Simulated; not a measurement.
# HfSiO4: geometry relaxation (part 1 of 3)

HfSiO4 (P1, 36 atoms in the cell), computed with DFT PBEsol, scalar-relativistic, plane waves, PAW, no spin polarisation.

The structure derives from a Materials Project entry. It belongs to a series of runs on one base structure; here: the perfect supercell shaken and relaxed.

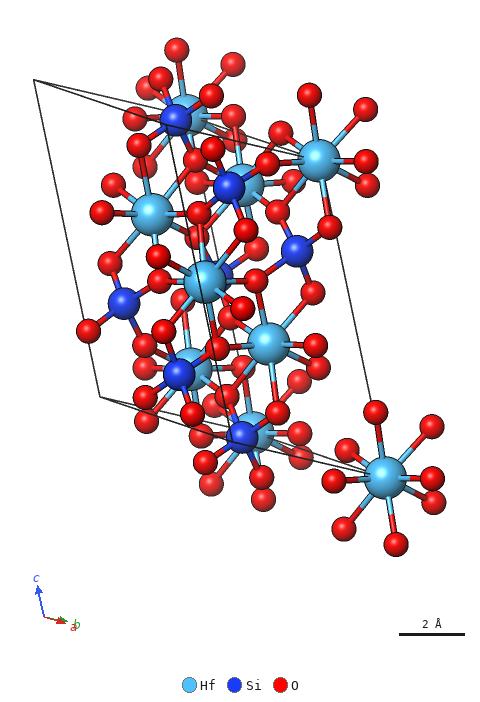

**Figure 1.** The starting structure (ball-and-stick view of the cell of the calculation, seen at an oblique angle; bonded neighbours outside the cell are drawn too). An atom can appear more than once, as a periodic image.

### Input
```yaml
crystal:
  lattice:
    - [6.5820234007, 0.0, 0.0]
    - [0.0, 6.5820234007, 0.0]
    - [-3.2910117004, -3.2910117004, 8.9492008858]
  atoms:
    - { symbol: Hf, position: [-0.002658905, -0.009655544, -0.0008783417] }
    - { symbol: Hf, position: [0.3429769982, 0.3282261528, 0.6603743724] }
    - { symbol: Hf, position: [0.6638366188, 0.6673893596, 0.3372088261] }
    - { symbol: Hf, position: [0.0844400303, 0.5880926147, 0.1662233349] }
    - { symbol: Hf, position: [0.4244142487, 0.9171609216, 0.8320782565] }
    - { symbol: Hf, position: [0.7500642446, 0.2492582562, 0.4968320894] }
    - { symbol: Si, position: [0.5827438583, 0.0830230132, 0.1626845373] }
    - { symbol: Si, position: [0.9194233444, 0.405388125, 0.8359401777] }
    - { symbol: Si, position: [0.2531986455, 0.7576763878, 0.5007873012] }
    - { symbol: Si, position: [0.1608244312, 0.1620704269, 0.3354255875] }
    - { symbol: Si, position: [0.5040161001, 0.4878359333, -0.0005956612] }
    - { symbol: Si, position: [0.8334511469, 0.8498118247, 0.6742881034] }
    - { symbol: O, position: [0.4468236421, 0.2492485533, 0.8849106294] }
    - { symbol: O, position: [0.7648140315, 0.5843784756, 0.5410143138] }
    - { symbol: O, position: [0.1084651083, 0.9252304691, 0.2139287097] }
    - { symbol: O, position: [0.693275999, 0.0243792925, 0.0465299881] }
    - { symbol: O, position: [0.0461829741, 0.354540141, 0.7142613036] }
    - { symbol: O, position: [0.3760200378, 0.6837971018, 0.3807637277] }
    - { symbol: O, position: [0.3367338974, 0.0250827881, 0.0486783969] }
    - { symbol: O, position: [0.6843468702, 0.3613263892, 0.7165848696] }
    - { symbol: O, position: [0.007053026, 0.6958887707, 0.3841075845] }
    - { symbol: O, position: [0.1123556034, 0.2839555479, 0.2103997552] }
    - { symbol: O, position: [0.4332084374, 0.6231234435, 0.8788178491] }
    - { symbol: O, position: [0.7614152115, 0.9583037083, 0.5453552419] }
    - { symbol: O, position: [0.3748159375, 0.5516321624, 0.1178920504] }
    - { symbol: O, position: [0.7013900796, 0.8842330127, 0.7835051321] }
    - { symbol: O, position: [0.0462411296, 0.2203718219, 0.4519176998] }
    - { symbol: O, position: [0.6481625614, 0.3250857861, 0.2813928472] }
    - { symbol: O, position: [0.980283558, 0.6503571185, 0.9477325874] }
    - { symbol: O, position: [0.3272278976, 1.0017528731, 0.6273612667] }
    - { symbol: O, position: [0.6547983915, 0.9784094507, 0.2962600589] }
    - { symbol: O, position: [0.9762733605, 0.30263966, 0.9539123944] }
    - { symbol: O, position: [0.3127964268, 0.624361824, 0.6179955188] }
    - { symbol: O, position: [0.4058094703, 0.2307522263, 0.4484853365] }
    - { symbol: O, position: [0.7483861857, 0.5591228121, 0.1191164497] }
    - { symbol: O, position: [0.0864291039, 0.8942699745, 0.790834056] }
basis:
  ecutwfc: 420
  xc_grid: 2
kpoints:
  mp_grid: { grid: [2, 2, 2], shift: [0.0, 0.0, 0.0] }
hamiltonian:
  xc: pbesol
scf:
  occupations: { method: gaussian, width: 0.02 }
output:
  forces: true
  stress: false
  eigenvalues: true
relax:
  adjacent_minimum: "off"
  f_tol: 0.03
  max_steps: 25
```

Hardware: 8 threads of Arm Neoverse V1, 24 GiB of memory available, shared host.

Launched with:
```bash
dft run input.yaml --threads 8 --pin off --max-ram 16384MiB --backend cpu --events-out ev --progress --plain --runs-dir out
```

### Log
```
Engine: dft, aarch64-unknown-linux-gnu
Pseudopotentials: kind: paw
Pseudopotential: Hf, paw, valence charge 26, recommended cutoff 420 eV (normal), Hf.paw
Pseudopotential: Si, paw, valence charge 4, recommended cutoff 420 eV (normal), Si.paw
Pseudopotential: O, paw, valence charge 6, recommended cutoff 420 eV (normal), O.paw
Functional definition: PBEsol
  exchange = pbesol_x
  correlation = pbesol_c
Crystal: 36 atoms, lattice volume = 387.707 Å³
Basis set: ecut = 420 eV, 7565 PW (Γ), exchange–correlation on 90×90×144 points (8 copies of the dense FFT grid, shifted against one another)
Bands: 198, of which v1, the nominal top of the filled ones, is band 162 counted from 1 (161 counted from 0)
Symmetry: 1 space group operations
Space group: P1 (ITA 1), of the structure as read, at distance tolerance 7.3e-5 Å
k-points: 8
Non-local potential: Hf, projectors of the file, l = 0: 3, l = 1: 2, l = 2: 2, l = 3: 3
Non-local potential: Si, projectors of the file, l = 0: 2, l = 1: 2, l = 2: 2
Non-local potential: O, projectors of the file, l = 0: 2, l = 1: 2, l = 2: 1
PAW form: soft (Blöchl's): semilocal exchange-correlation on the pseudo side does not see the compensation charge
PAW frozen core: Hf, regenerated for the run's functional, and the local potential with it (the file was generated under x = pbe(κ = 0.804, μ = 0.2195149727645171), c = pbe(β = 0.06672455060314922))
PAW frozen core: Si, regenerated for the run's functional, and the local potential with it (the file was generated under x = pbe(κ = 0.804, μ = 0.2195149727645171), c = pbe(β = 0.06672455060314922))
PAW frozen core: O, regenerated for the run's functional, and the local potential with it (the file was generated under x = pbe(κ = 0.804, μ = 0.2195149727645171), c = pbe(β = 0.06672455060314922))
PAW one-centre angular grid: Hf, 590 points (default); XC on 64 Gauss nodes
PAW one-centre angular grid: Si, 110 points (default); XC on 64 Gauss nodes
PAW one-centre angular grid: O, 110 points (default); XC on 64 Gauss nodes
Initial density: superposition of atomic densities (neutral atoms: chi_scale 0, normalization atom), corrected by the library's trained network
Initial wavefunctions: pseudopotential atomic-orbital guess
Functional: x = pbesol(κ = 0.804, μ = 0.12345679012345678), c = pbesol(β = 0.046)
SCF iter   1: F=—  HF=-110830.829682 eV  |F-HF|=—  |Δ(HF+E_count)|=         —  Δρ=1.66e-2  dr2=8.81e-1  ethr=1.77e-3  ⟨swp⟩=6.2  Hψ=6141  notcnv=0  defer=69
preconditioner: auto → Resta (q_TF=auto, 2.648 Å⁻¹)  ε∞=4.6  [insulator: Δε(μ)=4.693 eV  Ē_g=17.454 eV  σ=0.020 eV  W_gap=1.00  n_scr=118 (ndim 8)  ℏωp=33.3 eV  f_vac=0.046  D(μ)=0.00/eV (n_scr^D=0)  ε∞_Penn≈4.6]
SCF iter   2: F=—  HF=-110830.592144 eV  |F-HF|=—  |Δ(HF+E_count)|=   2.38e-1  Δρ=2.44e-3  dr2=9.98e-3  ethr=2.72e-4  ⟨swp⟩=2.0  Hψ=2448  notcnv=0  defer=236
SCF iter   3: F=—  HF=-110830.592392 eV  |F-HF|=—  |Δ(HF+E_count)|=   2.47e-4  Δρ=1.28e-3  dr2=3.77e-3  ethr=3.08e-6  ⟨swp⟩=2.0  Hψ=2391  notcnv=0  defer=236
SCF iter   4: F=—  HF=-110830.593554 eV  |F-HF|=—  |Δ(HF+E_count)|=   1.16e-3  Δρ=5.91e-4  dr2=9.12e-4  ethr=1.16e-6  ⟨swp⟩=2.0  Hψ=2641  notcnv=0  defer=236
SCF iter   5: F=—  HF=-110830.593215 eV  |F-HF|=—  |Δ(HF+E_count)|=   3.39e-4  Δρ=1.42e-4  dr2=6.50e-5  ethr=2.82e-7  ⟨swp⟩=3.0  Hψ=2644  notcnv=0  defer=236
SCF iter   6: F=-110830.593229 eV  HF=-110830.593236 eV  |F-HF|=7.24e-6  |Δ(HF+E_count)|=   2.13e-5  Δρ=5.32e-5  dr2=1.08e-5  ethr=6.94e-9  ⟨swp⟩=11.0  Hψ=7690  notcnv=0
SCF 1 converged in 6 iterations: F = -110830.593229 eV  dr2 = 1.08e-5
  greatest PAW one-centre occupation: 0.999 electrons in one spin orbital (limit 2), on the Hf atom at site 0 (counted from 0), in its partial waves of l = 3
relax step   1: F+E_penalty+E_count = -110830.59322866 eV  Δ(F+E_penalty+E_count) = +0.000e0 eV  max|allowed force component| = 5.576e0 eV/Å  Δτ_max = 0.0000 Å  (6 SCF iters, dr2 threshold 2.25e-5 eV, accepted)
Initial density: handed on by an earlier stage of this run
Initial wavefunctions: those handed on with the density
iter 1 solved again at ethr=2.16e-4 eV; its pass at ethr=3.10e-3 eV (dr2=7.00e-1 eV) is discarded
SCF iter   1: F=—  HF=-110832.303486 eV  |F-HF|=—  |Δ(HF+E_count)|=         —  Δρ=1.65e-2  dr2=6.91e-1  ethr=2.16e-4  ⟨swp⟩=1.2  Hψ=5352  notcnv=0  defer=237
preconditioner: auto → Resta (q_TF=auto, 2.648 Å⁻¹)  ε∞=4.6  [insulator: Δε(μ)=5.078 eV  Ē_g=17.558 eV  σ=0.020 eV  W_gap=1.00  n_scr=118 (ndim 8)  ℏωp=33.3 eV  f_vac=0.043  D(μ)=0.00/eV (n_scr^D=0)  ε∞_Penn≈4.6]
SCF iter   2: F=—  HF=-110832.123352 eV  |F-HF|=—  |Δ(HF+E_count)|=   1.80e-1  Δρ=7.42e-3  dr2=1.12e-1  ethr=2.13e-4  ⟨swp⟩=3.2  Hψ=2692  notcnv=0  defer=237
SCF iter   3: F=—  HF=-110832.097373 eV  |F-HF|=—  |Δ(HF+E_count)|=   2.60e-2  Δρ=2.35e-3  dr2=1.21e-2  ethr=3.47e-5  ⟨swp⟩=3.4  Hψ=2700  notcnv=0  defer=237
SCF iter   4: F=—  HF=-110832.095624 eV  |F-HF|=—  |Δ(HF+E_count)|=   1.75e-3  Δρ=7.74e-4  dr2=1.78e-3  ethr=3.74e-6  ⟨swp⟩=2.0  Hψ=2871  notcnv=0  defer=237
SCF iter   5: F=—  HF=-110832.095547 eV  |F-HF|=—  |Δ(HF+E_count)|=   7.67e-5  Δρ=1.88e-4  dr2=1.71e-4  ethr=5.50e-7  ⟨swp⟩=2.0  Hψ=2625  notcnv=0  defer=237
SCF iter   6: F=-110832.095487 eV  HF=-110832.095507 eV  |F-HF|=2.00e-5  |Δ(HF+E_count)|=   3.98e-5  Δρ=9.78e-5  dr2=4.50e-5  ethr=3.09e-8  ⟨swp⟩=10.4  Hψ=8393  notcnv=0
SCF 2 converged in 6 iterations: F = -110832.095487 eV  dr2 = 4.50e-5
relax step   2: F+E_penalty+E_count = -110832.09548716 eV  Δ(F+E_penalty+E_count) = -1.502e0 eV  max|allowed force component| = 2.729e0 eV/Å  Δτ_max = 0.1168 Å  (6 SCF iters, dr2 threshold 1.00e-4 eV, accepted)
SCF iter   1: F=—  HF=-110832.870188 eV  |F-HF|=—  |Δ(HF+E_count)|=         —  Δρ=1.25e-2  dr2=4.71e-1  ethr=1.39e-3  ⟨swp⟩=4.0  Hψ=3379  notcnv=0  defer=241
preconditioner: auto → Resta (q_TF=auto, 2.648 Å⁻¹)  ε∞=4.6  [insulator: Δε(μ)=5.293 eV  Ē_g=17.562 eV  σ=0.020 eV  W_gap=1.00  n_scr=118 (ndim 8)  ℏωp=33.3 eV  f_vac=0.041  D(μ)=0.00/eV (n_scr^D=0)  ε∞_Penn≈4.6]
SCF iter   2: F=—  HF=-110832.746580 eV  |F-HF|=—  |Δ(HF+E_count)|=   1.24e-1  Δρ=5.61e-3  dr2=9.05e-2  ethr=1.45e-4  ⟨swp⟩=3.0  Hψ=3115  notcnv=0  defer=241
SCF iter   3: F=—  HF=-110832.722739 eV  |F-HF|=—  |Δ(HF+E_count)|=   2.38e-2  Δρ=1.92e-3  dr2=1.05e-2  ethr=2.79e-5  ⟨swp⟩=3.6  Hψ=2927  notcnv=0  defer=239
SCF iter   4: F=—  HF=-110832.720871 eV  |F-HF|=—  |Δ(HF+E_count)|=   1.87e-3  Δρ=5.73e-4  dr2=1.27e-3  ethr=3.23e-6  ⟨swp⟩=2.0  Hψ=2414  notcnv=0  defer=239
SCF iter   5: F=—  HF=-110832.720763 eV  |F-HF|=—  |Δ(HF+E_count)|=   1.08e-4  Δρ=1.53e-4  dr2=1.18e-4  ethr=3.91e-7  ⟨swp⟩=2.0  Hψ=2581  notcnv=0  defer=239
SCF iter   6: F=-110832.720728 eV  HF=-110832.720751 eV  |F-HF|=2.33e-5  |Δ(HF+E_count)|=   1.25e-5  Δρ=8.73e-5  dr2=3.36e-5  ethr=3.09e-8  ⟨swp⟩=10.8  Hψ=8130  notcnv=0
SCF 3 converged in 6 iterations: F = -110832.720728 eV  dr2 = 3.36e-5
  greatest PAW one-centre occupation: 0.999 electrons in one spin orbital (limit 2), on the Hf atom at site 2 (counted from 0), in its partial waves of l = 3
relax step   3: F+E_penalty+E_count = -110832.72072753 eV  Δ(F+E_penalty+E_count) = -6.252e-1 eV  max|allowed force component| = 6.217e-2 eV/Å  Δτ_max = 0.0816 Å  (6 SCF iters, dr2 threshold 1.00e-4 eV, accepted)
iter 1 solved again at ethr=1.04e-8 eV; its pass at ethr=3.10e-3 eV (dr2=3.36e-5 eV) is discarded
SCF iter   1: F=—  HF=-110832.720963 eV  |F-HF|=—  |Δ(HF+E_count)|=         —  Δρ=8.74e-5  dr2=3.36e-5  ethr=1.04e-8  ⟨swp⟩=1.0  Hψ=3712  notcnv=0
preconditioner: auto → Resta (q_TF=auto, 2.648 Å⁻¹)  ε∞=4.6  [insulator: Δε(μ)=5.372 eV  Ē_g=17.552 eV  σ=0.020 eV  W_gap=1.00  n_scr=118 (ndim 8)  ℏωp=33.3 eV  f_vac=0.040  D(μ)=0.00/eV (n_scr^D=0)  ε∞_Penn≈4.6]
SCF iter   2: F=—  HF=-110832.720746 eV  |F-HF|=—  |Δ(HF+E_count)|=   2.17e-4  Δρ=4.98e-5  dr2=1.37e-5  ethr=1.04e-8  ⟨swp⟩=2.1  Hψ=2564  notcnv=0
SCF iter   3: F=—  HF=-110832.720748 eV  |F-HF|=—  |Δ(HF+E_count)|=   1.49e-6  Δρ=3.29e-5  dr2=6.81e-6  ethr=4.24e-9  ⟨swp⟩=2.0  Hψ=1652  notcnv=0
SCF iter   4: F=—  HF=-110832.720750 eV  |F-HF|=—  |Δ(HF+E_count)|=   2.23e-6  Δρ=9.27e-6  dr2=2.59e-7  ethr=2.10e-9  ⟨swp⟩=2.0  Hψ=2449  notcnv=0
SCF iter   5: F=-110832.720750 eV  HF=-110832.720750 eV  |F-HF|=3.57e-9  |Δ(HF+E_count)|=   1.05e-8  Δρ=3.62e-6  dr2=3.34e-8  ethr=3.09e-11  ⟨swp⟩=6.0  Hψ=6179  notcnv=0
SCF 4 converged in 5 iterations: F = -110832.720750 eV  dr2 = 3.34e-8
relax step   4: F+E_penalty+E_count = -110832.72075002 eV  Δ(F+E_penalty+E_count) = -2.249e-5 eV  max|allowed force component| = 6.188e-2 eV/Å  Δτ_max = 0.0000 Å  (5 SCF iters, accepted)
SCF iter   1: F=—  HF=-110832.723159 eV  |F-HF|=—  |Δ(HF+E_count)|=         —  Δρ=8.70e-4  dr2=1.62e-3  ethr=1.48e-5  ⟨swp⟩=2.5  Hψ=3011  notcnv=0  defer=239
preconditioner: auto → Resta (q_TF=auto, 2.648 Å⁻¹)  ε∞=4.6  [insulator: Δε(μ)=5.379 eV  Ē_g=17.553 eV  σ=0.020 eV  W_gap=1.00  n_scr=118 (ndim 8)  ℏωp=33.3 eV  f_vac=0.040  D(μ)=0.00/eV (n_scr^D=0)  ε∞_Penn≈4.6]
SCF iter   2: F=—  HF=-110832.722844 eV  |F-HF|=—  |Δ(HF+E_count)|=   3.15e-4  Δρ=4.42e-4  dr2=4.16e-4  ethr=4.99e-7  ⟨swp⟩=1.2  Hψ=1836  notcnv=0  defer=239
SCF iter   3: F=—  HF=-110832.722763 eV  |F-HF|=—  |Δ(HF+E_count)|=   8.14e-5  Δρ=1.08e-4  dr2=3.55e-5  ethr=1.28e-7  ⟨swp⟩=2.0  Hψ=2577  notcnv=0  defer=239
SCF iter   4: F=—  HF=-110832.722254 eV  |F-HF|=—  |Δ(HF+E_count)|=   5.08e-4  Δρ=4.76e-5  dr2=7.02e-6  ethr=1.10e-8  ⟨swp⟩=2.0  Hψ=2440  notcnv=0  defer=239
SCF iter   5: F=—  HF=-110832.722253 eV  |F-HF|=—  |Δ(HF+E_count)|=   1.11e-6  Δρ=1.16e-5  dr2=4.38e-7  ethr=2.17e-9  ⟨swp⟩=2.0  Hψ=2405  notcnv=0  defer=239
SCF iter   6: F=—  HF=-110832.722254 eV  |F-HF|=—  |Δ(HF+E_count)|=   2.91e-7  Δρ=5.10e-6  dr2=9.36e-8  ethr=3.09e-11  ⟨swp⟩=9.5  Hψ=7208  notcnv=0
SCF iter   7: F=-110832.722253 eV  HF=-110832.722253 eV  |F-HF|=4.95e-9  |Δ(HF+E_count)|=   8.02e-8  Δρ=1.59e-6  dr2=9.64e-9  ethr=2.89e-11  ⟨swp⟩=4.0  Hψ=4965  notcnv=0
SCF 5 converged in 7 iterations: F = -110832.722253 eV  dr2 = 9.64e-9
  greatest PAW one-centre occupation: 0.999 electrons in one spin orbital (limit 2), on the Hf atom at site 4 (counted from 0), in its partial waves of l = 3
relax step   5: F+E_penalty+E_count = -110832.72225343 eV  Δ(F+E_penalty+E_count) = -1.503e-3 eV  max|allowed force component| = 1.238e-3 eV/Å  Δτ_max = 0.0095 Å  (7 SCF iters, accepted)
```

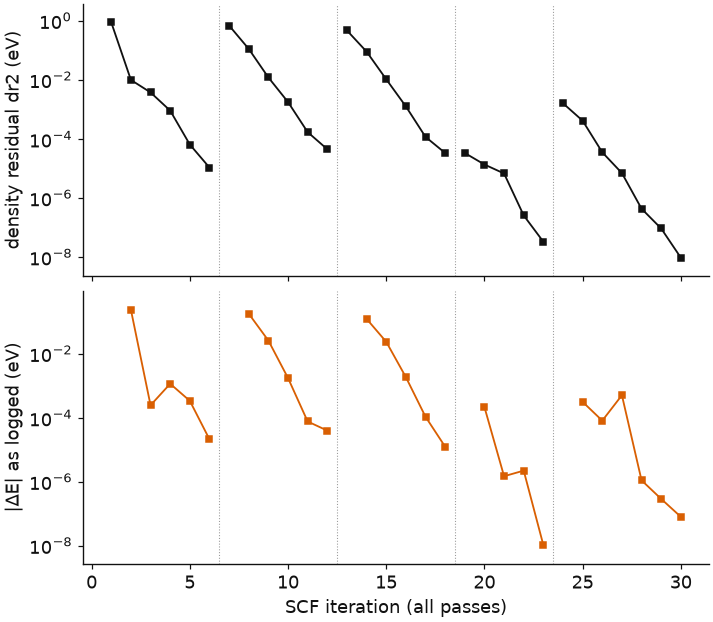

**Figure 2.** Convergence of the self-consistent field: density residual dr2 and size of the energy change against the SCF iteration. The dotted lines part the SCF passes of the relaxation: geometry steps, rejected trials and re-solves on a re-selected basis. The 5 passes take 5 to 7 iterations each, 30 in all.

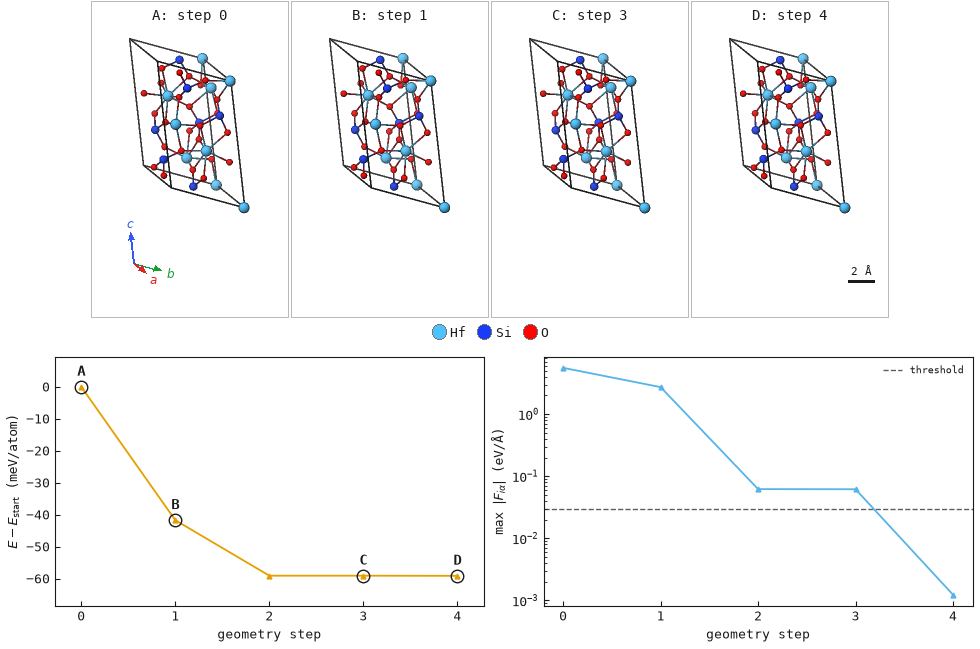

**Figure 3.** Frames of the relaxation (ball-and-stick view of the cell of the calculation, seen slightly off an axis) above the curves, on which the letters mark them (the first geometry is step 0 here and step 1 in the log).

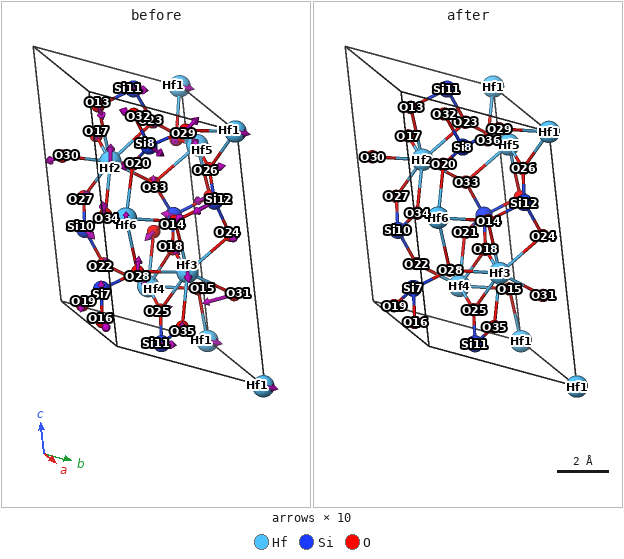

**Figure 4.** Before (left) and after (right) the relaxation, at one scale (ball-and-stick view of the cell of the calculation, seen slightly off an axis). The pink arrows give the displacements, magnified 10 times. O31 moves most: 0.13 Å. By element the largest moves are O 0.13 Å, Si 0.12 Å, Hf 0.09 Å. The cell stays as it was. Among the contacts that change: Si12–O14 1.771 → 1.630 Å, Hf6–O31 2.117 → 2.256 Å, Si8–O32 1.499 → 1.630 Å, Hf1–O32 2.241 → 2.114 Å. Among the angles that change: Hf3–O31–Si7 142.7° → 149.4°, O22–Si10–O34 110.3° → 116.2°, Hf6–O31–Si7 104.6° → 99.0°. The space group (tolerance 0.01 Å) goes from P1 (No. 1) to I4_1/amd (No. 141). After 4 geometry steps the energy has fallen by 59.1 meV per atom. The largest force component goes from 5.6 to 0.0012 eV/Å. (Atoms are counted from 1 in the order of the input.)

Time and hardware: the PBEsol relaxation behind this (36 atoms in its input) needed 35 s on 8 threads of Arm Neoverse V1. The machine was shared, and the program was a development build.
